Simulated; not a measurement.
**P₂H₄ (triplet): wB97M-V, B2PLYP, RPA-PBE over vertical spin and charge gaps and displaced geometries, cc-pVDZ**

Aim: run P₂H₄ (triplet) with these functionals over vertical spin and charge gaps and displaced geometries, and hold them against the top wave-function level at the same points.

Program: an electronic-structure code, Gaussian basis. Level of theory: cc-pVDZ, all electrons in the functionals, frozen cores in the correlation of double hybrids and RPA. These are calculated values, not measurements.

Plan: wB97M-V, B2PLYP, RPA-PBE, at charge 0, triplet; charge 0, singlet; charge 0, quintet; charge 1, doublet; charge 1, quartet; displaced geometry v1; displaced geometry v2.

27 further runs of the same task are left out: 4 for a known fault of the program, 6 that didn't finish, 17 set aside as unsound or not needed.

## (1) The geometry

The geometry is a PBE0/def2-TZVP stationary point (not a proven minimum).

6 atoms, charge 0, spin multiplicity 3.

Atoms are counted from 1 here; the program's logs count them from 0.

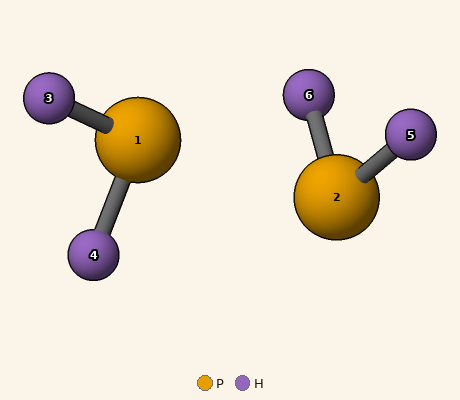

The structure; phosphorus amber, hydrogen purple; atoms are numbered from 1 in the order of the file.

No dispersion term is added; wB97M-V holds VV10 nonlocal correlation.

The geometry shown and the zero of energy belong to the point charge 0, triplet. The yardstick, UCCSDT(Q), and other wave-function levels (R restricted, U unrestricted, valence and pair active spaces) come from earlier runs.

## (2) wB97M-V, charge 0, triplet

in.yaml

```yaml
crystal:
  periodic: [false, false, false]
  atoms:
    - {symbol: P, position_ang: [0.000410, 0.075491, 1.482258]}
    - {symbol: P, position_ang: [-0.001097, -0.100946, -1.530751]}
    - {symbol: H, position_ang: [0.001413, 0.336220, 2.890757]}
    - {symbol: H, position_ang: [-0.002702, -1.330867, 1.673933]}
    - {symbol: H, position_ang: [1.033146, 0.875712, -1.536829]}
    - {symbol: H, position_ang: [-1.010723, 0.901145, -1.537658]}
basis:
  gaussian: {orbitals: cc-pVDZ}
magnetization: {spin_polarized: true, initial_magnetization: 2}
hamiltonian: {xc: {name: wB97M-V}}
output: {forces: true, orbitals: {seedname: orbitals}}
```

The run is started by

```bash
$ dft run in.yaml --threads 1 --pin off --events-out ev --progress --plain --max-ram 2393MiB
```

Output, cut to the lines that bear on the results:

```text
Functional definition: wB97M-V
  name "wB97M-V"
  cite "Mardirossian & Head-Gordon, J. Chem. Phys. 144, 214110 (2016) doi:10.1063/1.4952647"
  cite "Becke, J. Chem. Phys. 107, 8554 (1997) doi:10.1063/1.475007"
  cite "Vydrov & Van Voorhis, J. Chem. Phys. 133, 244103 (2010) doi:10.1063/1.3521275"
  # Of w^i u^j: cxij and so on, Table III.
[...]
  gx(w, u) = 1 - cx + cx01*u + cx10*w
  gss(w, u) = css00 + css04*u^4 + css10*w + css20*w^2 + css43*w^4*u^3
  gos(w, u) = cos00 + cos10*w + (cos20 + cos21*u)*w^2 + (cos60 + cos61*u)*w^6
[...]
      + integral(e_c_pw_mod_opposite_spin*gos(b97_w_opposite, b97_u_opposite)) + vv10(b, c)
562 factors; integrals over basis functions are off by at most 1.4e-3 eV
184 factors; integrals over basis functions are off by at most 8.7e-6 eV
[...]
mean field -18638.11198970 eV, -684.9379822552 hartree, gradient 8.8e-5 eV, S^2 2.005150; 0 other end points of the search recorded, 0 dependent functions left out
[...]
reference -18638.11202530 eV, -684.9379835637 hartree; 18, 16 occupied and 38, 40 virtual orbitals, 562 factors
Total energy: -18638.11202530 eV, -684.9379835637 hartree
Atom 0 at     0.000410     0.075491     1.482258 Å, force     0.000412     0.200138     0.033492 eV/Å
Atom 1 at    -0.001097    -0.100946    -1.530751 Å, force    -0.004043    -0.294764    -0.224655 eV/Å
Atom 2 at     0.001413     0.336220     2.890757 Å, force     0.000181     0.018758     0.159469 eV/Å
Atom 3 at    -0.002702    -1.330867     1.673933 Å, force    -0.000500    -0.200568     0.029537 eV/Å
Atom 4 at     1.033146     0.875712    -1.536829 Å, force     0.142144     0.136769     0.001127 eV/Å
Atom 5 at    -1.010723     0.901145    -1.537658 Å, force    -0.138193     0.139667     0.001029 eV/Å
Dipole moment:     0.001403     0.056439     0.200218 e Å
```

Wall time 16 s (1 thread of Intel Xeon at 2.50GHz, shared host).

From the report: ⟨S²⟩ of the determinant 2.005 (pure triplet: 2.00).

## (3) wB97M-V, charge 0, singlet

Changes to in.yaml since step 2:

```diff
@@ -11,3 +11,3 @@
   gaussian: {orbitals: cc-pVDZ}
-magnetization: {spin_polarized: true, initial_magnetization: 2}
+magnetization: {spin_polarized: true, initial_magnetization: 0}
 hamiltonian: {xc: {name: wB97M-V}}
```

Same command.

Output, cut to the lines that bear on the results:

```text
Functional definition: wB97M-V
  name "wB97M-V"
  cite "Mardirossian & Head-Gordon, J. Chem. Phys. 144, 214110 (2016) doi:10.1063/1.4952647"
  cite "Becke, J. Chem. Phys. 107, 8554 (1997) doi:10.1063/1.475007"
  cite "Vydrov & Van Voorhis, J. Chem. Phys. 133, 244103 (2010) doi:10.1063/1.3521275"
  # Of w^i u^j: cxij and so on, Table III.
[...]
  gx(w, u) = 1 - cx + cx01*u + cx10*w
  gss(w, u) = css00 + css04*u^4 + css10*w + css20*w^2 + css43*w^4*u^3
  gos(w, u) = cos00 + cos10*w + (cos20 + cos21*u)*w^2 + (cos60 + cos61*u)*w^6
[...]
      + integral(e_c_pw_mod_opposite_spin*gos(b97_w_opposite, b97_u_opposite)) + vv10(b, c)
562 factors; integrals over basis functions are off by at most 1.4e-3 eV
184 factors; integrals over basis functions are off by at most 8.7e-6 eV
[...]
mean field -18638.05575736 eV, -684.9359157552 hartree, gradient 6.3e-5 eV, S^2 1.005787; 4 other end points of the search recorded, 0 dependent functions left out
[...]
reference -18638.05579296 eV, -684.9359170635 hartree; 17, 17 occupied and 39, 39 virtual orbitals, 562 factors
Total energy: -18638.05579296 eV, -684.9359170635 hartree
Atom 0 at     0.000410     0.075491     1.482258 Å, force     0.001168     0.245092     0.118935 eV/Å
Atom 1 at    -0.001097    -0.100946    -1.530751 Å, force    -0.004236    -0.313791    -0.354446 eV/Å
Atom 2 at     0.001413     0.336220     2.890757 Å, force    -0.000184    -0.001420     0.196445 eV/Å
Atom 3 at    -0.002702    -1.330867     1.673933 Å, force    -0.000612    -0.202187     0.028407 eV/Å
Atom 4 at     1.033146     0.875712    -1.536829 Å, force     0.140730     0.134746     0.005368 eV/Å
Atom 5 at    -1.010723     0.901145    -1.537658 Å, force    -0.136866     0.137560     0.005291 eV/Å
Dipole moment:     0.001373     0.054653     0.180831 e Å
```

It took 29 s on 1 thread of Intel Xeon at 2.50GHz, shared host.

From the report: ⟨S²⟩ of the determinant 1.006 (pure singlet: 0.00). The determinant is far from a pure spin state, so its energy mixes those of several spin states (harmless only where they are near-degenerate, as at dissociation).

From charge 0, triplet: +1.3 kcal/mol.

## (4) wB97M-V, charge 0, quintet

Changes to in.yaml since step 3:

```diff
@@ -11,4 +11,4 @@
   gaussian: {orbitals: cc-pVDZ}
-magnetization: {spin_polarized: true, initial_magnetization: 0}
+magnetization: {spin_polarized: true, initial_magnetization: 4}
 hamiltonian: {xc: {name: wB97M-V}}
-output: {forces: true, orbitals: {seedname: orbitals}}
+output: {orbitals: {seedname: orbitals}}
```

Launched as before.

Output, cut to the lines that bear on the results:

```text
Functional definition: wB97M-V
  name "wB97M-V"
  cite "Mardirossian & Head-Gordon, J. Chem. Phys. 144, 214110 (2016) doi:10.1063/1.4952647"
  cite "Becke, J. Chem. Phys. 107, 8554 (1997) doi:10.1063/1.475007"
  cite "Vydrov & Van Voorhis, J. Chem. Phys. 133, 244103 (2010) doi:10.1063/1.3521275"
  # Of w^i u^j: cxij and so on, Table III.
[...]
  gx(w, u) = 1 - cx + cx01*u + cx10*w
  gss(w, u) = css00 + css04*u^4 + css10*w + css20*w^2 + css43*w^4*u^3
  gos(w, u) = cos00 + cos10*w + (cos20 + cos21*u)*w^2 + (cos60 + cos61*u)*w^6
[...]
      + integral(e_c_pw_mod_opposite_spin*gos(b97_w_opposite, b97_u_opposite)) + vv10(b, c)
562 factors; integrals over basis functions are off by at most 1.4e-3 eV
184 factors; integrals over basis functions are off by at most 8.7e-6 eV
[...]
mean field -18631.55620288 eV, -684.6970615335 hartree, gradient 2.4e-5 eV, S^2 6.005256; 2 other end points of the search recorded, 0 dependent functions left out
reference -18631.55623853 eV, -684.6970628436 hartree; 19, 15 occupied and 37, 41 virtual orbitals, 562 factors
Total energy: -18631.55623853 eV, -684.6970628436 hartree
```

Run time: 17 s. Hardware: 1 thread of Intel Xeon at 2.50GHz, shared host.

From the report: ⟨S²⟩ of the determinant 6.005 (pure quintet: 6.00).

From charge 0, triplet: +151.2 kcal/mol.

## (5) wB97M-V, charge 1, doublet

Changes to in.yaml since step 4:

```diff
@@ -11,3 +11,4 @@
   gaussian: {orbitals: cc-pVDZ}
-magnetization: {spin_polarized: true, initial_magnetization: 4}
+total_charge: 1
+magnetization: {spin_polarized: true, initial_magnetization: 1}
 hamiltonian: {xc: {name: wB97M-V}}
```

The command is unchanged.

Output, cut to the lines that bear on the results:

```text
Functional definition: wB97M-V
  name "wB97M-V"
  cite "Mardirossian & Head-Gordon, J. Chem. Phys. 144, 214110 (2016) doi:10.1063/1.4952647"
  cite "Becke, J. Chem. Phys. 107, 8554 (1997) doi:10.1063/1.475007"
  cite "Vydrov & Van Voorhis, J. Chem. Phys. 133, 244103 (2010) doi:10.1063/1.3521275"
  # Of w^i u^j: cxij and so on, Table III.
[...]
  gx(w, u) = 1 - cx + cx01*u + cx10*w
  gss(w, u) = css00 + css04*u^4 + css10*w + css20*w^2 + css43*w^4*u^3
  gos(w, u) = cos00 + cos10*w + (cos20 + cos21*u)*w^2 + (cos60 + cos61*u)*w^6
[...]
      + integral(e_c_pw_mod_opposite_spin*gos(b97_w_opposite, b97_u_opposite)) + vv10(b, c)
561 factors; integrals over basis functions are off by at most 1.4e-3 eV
184 factors; integrals over basis functions are off by at most 8.7e-6 eV
[...]
mean field -18629.87260551 eV, -684.6351904715 hartree, gradient 1.3e-5 eV, S^2 0.763715; 4 other end points of the search recorded, 0 dependent functions left out
reference -18629.87264099 eV, -684.6351917753 hartree; 17, 16 occupied and 39, 40 virtual orbitals, 561 factors
Total energy: -18629.87264099 eV, -684.6351917753 hartree
```

Wall time 19 s (1 thread of Intel Xeon at 2.50GHz, shared host).

From the report: ⟨S²⟩ of the determinant 0.764 (pure doublet: 0.75).

From charge 0, triplet: +190.0 kcal/mol.

## (6) wB97M-V, charge 1, quartet

Changes to in.yaml since step 5:

```diff
@@ -12,4 +12,4 @@
 total_charge: 1
-magnetization: {spin_polarized: true, initial_magnetization: 1}
+magnetization: {spin_polarized: true, initial_magnetization: 3}
 hamiltonian: {xc: {name: wB97M-V}}
-output: {orbitals: {seedname: orbitals}}
+output: {forces: true, orbitals: {seedname: orbitals}}
```

Launched as before.

Output, cut to the lines that bear on the results:

```text
Functional definition: wB97M-V
  name "wB97M-V"
  cite "Mardirossian & Head-Gordon, J. Chem. Phys. 144, 214110 (2016) doi:10.1063/1.4952647"
  cite "Becke, J. Chem. Phys. 107, 8554 (1997) doi:10.1063/1.475007"
  cite "Vydrov & Van Voorhis, J. Chem. Phys. 133, 244103 (2010) doi:10.1063/1.3521275"
  # Of w^i u^j: cxij and so on, Table III.
[...]
  gx(w, u) = 1 - cx + cx01*u + cx10*w
  gss(w, u) = css00 + css04*u^4 + css10*w + css20*w^2 + css43*w^4*u^3
  gos(w, u) = cos00 + cos10*w + (cos20 + cos21*u)*w^2 + (cos60 + cos61*u)*w^6
[...]
      + integral(e_c_pw_mod_opposite_spin*gos(b97_w_opposite, b97_u_opposite)) + vv10(b, c)
561 factors; integrals over basis functions are off by at most 1.4e-3 eV
184 factors; integrals over basis functions are off by at most 8.7e-6 eV
[...]
mean field -18627.80502063 eV, -684.5592081286 hartree, gradient 2.7e-5 eV, S^2 3.758138; 2 other end points of the search recorded, 0 dependent functions left out
[...]
reference -18627.80505595 eV, -684.5592094264 hartree; 18, 15 occupied and 38, 41 virtual orbitals, 561 factors
Total energy: -18627.80505595 eV, -684.5592094264 hartree
Atom 0 at     0.000410     0.075491     1.482258 Å, force    -0.007559    -1.044442     0.324390 eV/Å
Atom 1 at    -0.001097    -0.100946    -1.530751 Å, force     0.021634     1.938890     1.078758 eV/Å
Atom 2 at     0.001413     0.336220     2.890757 Å, force     0.002240     0.629243    -0.094574 eV/Å
Atom 3 at    -0.002702    -1.330867     1.673933 Å, force     0.000322    -0.093746    -0.280688 eV/Å
Atom 4 at     1.033146     0.875712    -1.536829 Å, force     0.769534    -0.724537    -0.513520 eV/Å
Atom 5 at    -1.010723     0.901145    -1.537658 Å, force    -0.786171    -0.705407    -0.514364 eV/Å
Dipole moment:     0.001147     0.036160    -0.263339 e Å
```

Run time: 22 s. Hardware: 1 thread of Intel Xeon at 2.50GHz, shared host.

From the report: ⟨S²⟩ of the determinant 3.758 (pure quartet: 3.75).

From charge 0, triplet: +237.7 kcal/mol.

## (7) wB97M-V, displaced geometry v1

in.yaml

```yaml
crystal:
  periodic: [false, false, false]
  atoms:
    - {symbol: P, position_ang: [0.002953, 0.083015, 1.490418]}
    - {symbol: P, position_ang: [0.000613, -0.109565, -1.533744]}
    - {symbol: H, position_ang: [0.051087, 0.386911, 2.845151]}
    - {symbol: H, position_ang: [-0.055805, -1.342990, 1.658129]}
    - {symbol: H, position_ang: [0.937658, 0.879768, -1.604122]}
    - {symbol: H, position_ang: [-1.042500, 0.892183, -1.567767]}
basis:
  gaussian: {orbitals: cc-pVDZ}
magnetization: {spin_polarized: true, initial_magnetization: 2}
hamiltonian: {xc: {name: wB97M-V}}
output: {orbitals: {seedname: orbitals}}
```

Same command.

Output, cut to the lines that bear on the results:

```text
Functional definition: wB97M-V
  name "wB97M-V"
  cite "Mardirossian & Head-Gordon, J. Chem. Phys. 144, 214110 (2016) doi:10.1063/1.4952647"
  cite "Becke, J. Chem. Phys. 107, 8554 (1997) doi:10.1063/1.475007"
  cite "Vydrov & Van Voorhis, J. Chem. Phys. 133, 244103 (2010) doi:10.1063/1.3521275"
  # Of w^i u^j: cxij and so on, Table III.
[...]
  gx(w, u) = 1 - cx + cx01*u + cx10*w
  gss(w, u) = css00 + css04*u^4 + css10*w + css20*w^2 + css43*w^4*u^3
  gos(w, u) = cos00 + cos10*w + (cos20 + cos21*u)*w^2 + (cos60 + cos61*u)*w^6
[...]
      + integral(e_c_pw_mod_opposite_spin*gos(b97_w_opposite, b97_u_opposite)) + vv10(b, c)
563 factors; integrals over basis functions are off by at most 1.4e-3 eV
184 factors; integrals over basis functions are off by at most 8.5e-6 eV
[...]
mean field -18638.02141099 eV, -684.9346535491 hartree, gradient 3.6e-5 eV, S^2 2.005082; 0 other end points of the search recorded, 0 dependent functions left out
reference -18638.02144653 eV, -684.9346548554 hartree; 18, 16 occupied and 38, 40 virtual orbitals, 563 factors
Total energy: -18638.02144653 eV, -684.9346548554 hartree
```

It took 15 s on 1 thread of Intel Xeon at 2.50GHz, shared host.

From the report: ⟨S²⟩ of the determinant 2.005 (pure triplet: 2.00).

From charge 0, triplet: +2.1 kcal/mol.

## (8) wB97M-V, displaced geometry v2

in.yaml

```yaml
crystal:
  periodic: [false, false, false]
  atoms:
    - {symbol: P, position_ang: [0.080502, 0.075838, 1.478625]}
    - {symbol: P, position_ang: [-0.085879, -0.092225, -1.522790]}
    - {symbol: H, position_ang: [-0.006749, 0.312517, 2.890538]}
    - {symbol: H, position_ang: [0.072245, -1.409840, 1.691928]}
    - {symbol: H, position_ang: [1.005034, 0.777606, -1.621717]}
    - {symbol: H, position_ang: [-0.905305, 0.823302, -1.603580]}
basis:
  gaussian: {orbitals: cc-pVDZ}
magnetization: {spin_polarized: true, initial_magnetization: 2}
hamiltonian: {xc: {name: wB97M-V}}
output: {orbitals: {seedname: orbitals}}
```

The command is unchanged.

Output, cut to the lines that bear on the results:

```text
Functional definition: wB97M-V
  name "wB97M-V"
  cite "Mardirossian & Head-Gordon, J. Chem. Phys. 144, 214110 (2016) doi:10.1063/1.4952647"
  cite "Becke, J. Chem. Phys. 107, 8554 (1997) doi:10.1063/1.475007"
  cite "Vydrov & Van Voorhis, J. Chem. Phys. 133, 244103 (2010) doi:10.1063/1.3521275"
  # Of w^i u^j: cxij and so on, Table III.
[...]
  gx(w, u) = 1 - cx + cx01*u + cx10*w
  gss(w, u) = css00 + css04*u^4 + css10*w + css20*w^2 + css43*w^4*u^3
  gos(w, u) = cos00 + cos10*w + (cos20 + cos21*u)*w^2 + (cos60 + cos61*u)*w^6
[...]
      + integral(e_c_pw_mod_opposite_spin*gos(b97_w_opposite, b97_u_opposite)) + vv10(b, c)
559 factors; integrals over basis functions are off by at most 1.4e-3 eV
184 factors; integrals over basis functions are off by at most 9.2e-6 eV
[...]
mean field -18637.45922000 eV, -684.9139934114 hartree, gradient 3.9e-5 eV, S^2 2.005206; 0 other end points of the search recorded, 0 dependent functions left out
reference -18637.45925556 eV, -684.9139947182 hartree; 18, 16 occupied and 38, 40 virtual orbitals, 559 factors
Total energy: -18637.45925556 eV, -684.9139947182 hartree
```

It took 14 s on 1 thread of Intel Xeon at 2.50GHz, shared host.

From the report: ⟨S²⟩ of the determinant 2.005 (pure triplet: 2.00).

From charge 0, triplet: +15.1 kcal/mol.

## (9) B2PLYP, charge 0, triplet

in.yaml

```yaml
crystal:
  periodic: [false, false, false]
  atoms:
    - {symbol: P, position_ang: [0.000410, 0.075491, 1.482258]}
    - {symbol: P, position_ang: [-0.001097, -0.100946, -1.530751]}
    - {symbol: H, position_ang: [0.001413, 0.336220, 2.890757]}
    - {symbol: H, position_ang: [-0.002702, -1.330867, 1.673933]}
    - {symbol: H, position_ang: [1.033146, 0.875712, -1.536829]}
    - {symbol: H, position_ang: [-1.010723, 0.901145, -1.537658]}
basis:
  gaussian: {orbitals: cc-pVDZ}
magnetization: {spin_polarized: true, initial_magnetization: 2}
hamiltonian: {xc: {name: B2PLYP}}
correlation: {electrons: outside_noble_gas}
```

Same command.

Output, cut to the lines that bear on the results:

```text
Functional definition: B2PLYP
  name "B2PLYP"
  cite "Grimme, J. Chem. Phys. 124, 034108 (2006) doi:10.1063/1.2148954"
  cite "Becke, Phys. Rev. A 38, 3098 (1988) doi:10.1103/PhysRevA.38.3098"
  cite "Lee, Yang & Parr, Phys. Rev. B 37, 785 (1988) doi:10.1103/PhysRevB.37.785"
[...]
562 factors; integrals over basis functions are off by at most 1.4e-3 eV
[...]
mean field -18630.40392282 eV, -684.6547160221 hartree, gradient 4.9e-6 eV, S^2 2.016054; 0 other end points of the search recorded, 0 dependent functions left out
10 core orbitals not correlated: weight in the atoms' cores, before any rotation towards them, 1.000 or more for the frozen orbitals, at most 0.000 for the correlated occupied ones
reference -18630.40406781 eV, -684.6547213508 hartree; 8, 6 occupied and 38, 40 virtual orbitals, 562 factors
second order -7.53977227 eV of doubles, -0.00000000 eV of singles
Total energy: -18632.43980633 eV, -684.7295333612 hartree
```

Run time: 4.7 s. Hardware: 1 thread of Intel Xeon at 2.50GHz, shared host.

From the report: ⟨S²⟩ of the determinant 2.016 (pure triplet: 2.00).

## (10) B2PLYP, charge 0, singlet

Changes to in.yaml since step 9:

```diff
@@ -11,3 +11,3 @@
   gaussian: {orbitals: cc-pVDZ}
-magnetization: {spin_polarized: true, initial_magnetization: 2}
+magnetization: {spin_polarized: true, initial_magnetization: 0}
 hamiltonian: {xc: {name: B2PLYP}}
```

The command is unchanged.

Output, cut to the lines that bear on the results:

```text
Functional definition: B2PLYP
  name "B2PLYP"
  cite "Grimme, J. Chem. Phys. 124, 034108 (2006) doi:10.1063/1.2148954"
  cite "Becke, Phys. Rev. A 38, 3098 (1988) doi:10.1103/PhysRevA.38.3098"
  cite "Lee, Yang & Parr, Phys. Rev. B 37, 785 (1988) doi:10.1103/PhysRevB.37.785"
[...]
562 factors; integrals over basis functions are off by at most 1.4e-3 eV
[...]
mean field -18630.32261885 eV, -684.6517281565 hartree, gradient 1.2e-6 eV, S^2 1.016567; 3 other end points of the search recorded, 0 dependent functions left out
10 core orbitals not correlated: weight in the atoms' cores, before any rotation towards them, 1.000 or more for the frozen orbitals, at most 0.000 for the correlated occupied ones
reference -18630.32276384 eV, -684.6517334850 hartree; 7, 7 occupied and 39, 39 virtual orbitals, 562 factors
second order -7.55800757 eV of doubles, -0.00000000 eV of singles
Total energy: -18632.36342589 eV, -684.7267264319 hartree
```

It took 12 s on 1 thread of Intel Xeon at 2.50GHz, shared host.

From the report: ⟨S²⟩ of the determinant 1.017 (pure singlet: 0.00). The determinant is far from a pure spin state, so its energy mixes those of several spin states (harmless only where they are near-degenerate, as at dissociation).

From charge 0, triplet: +1.8 kcal/mol.

## (11) B2PLYP, charge 0, quintet

Changes to in.yaml since step 10:

```diff
@@ -11,3 +11,3 @@
   gaussian: {orbitals: cc-pVDZ}
-magnetization: {spin_polarized: true, initial_magnetization: 0}
+magnetization: {spin_polarized: true, initial_magnetization: 4}
 hamiltonian: {xc: {name: B2PLYP}}
```

Launched as before.

Output, cut to the lines that bear on the results:

```text
Functional definition: B2PLYP
  name "B2PLYP"
  cite "Grimme, J. Chem. Phys. 124, 034108 (2006) doi:10.1063/1.2148954"
  cite "Becke, Phys. Rev. A 38, 3098 (1988) doi:10.1103/PhysRevA.38.3098"
  cite "Lee, Yang & Parr, Phys. Rev. B 37, 785 (1988) doi:10.1103/PhysRevB.37.785"
[...]
562 factors; integrals over basis functions are off by at most 1.4e-3 eV
[...]
mean field -18624.12372454 eV, -684.4239229922 hartree, gradient 3.3e-6 eV, S^2 6.014711; 2 other end points of the search recorded, 0 dependent functions left out
10 core orbitals not correlated: weight in the atoms' cores, before any rotation towards them, 1.000 or more for the frozen orbitals, at most 0.000 for the correlated occupied ones
reference -18624.12387392 eV, -684.4239284818 hartree; 9, 5 occupied and 37, 41 virtual orbitals, 562 factors
second order -6.94385817 eV of doubles, -0.00000000 eV of singles
Total energy: -18625.99871562 eV, -684.4928276437 hartree
```

Run time: 6.5 s. Hardware: 1 thread of Intel Xeon at 2.50GHz, shared host.

From the report: ⟨S²⟩ of the determinant 6.015 (pure quintet: 6.00).

From charge 0, triplet: +148.5 kcal/mol.

(Part 1 of 2 ends here.)
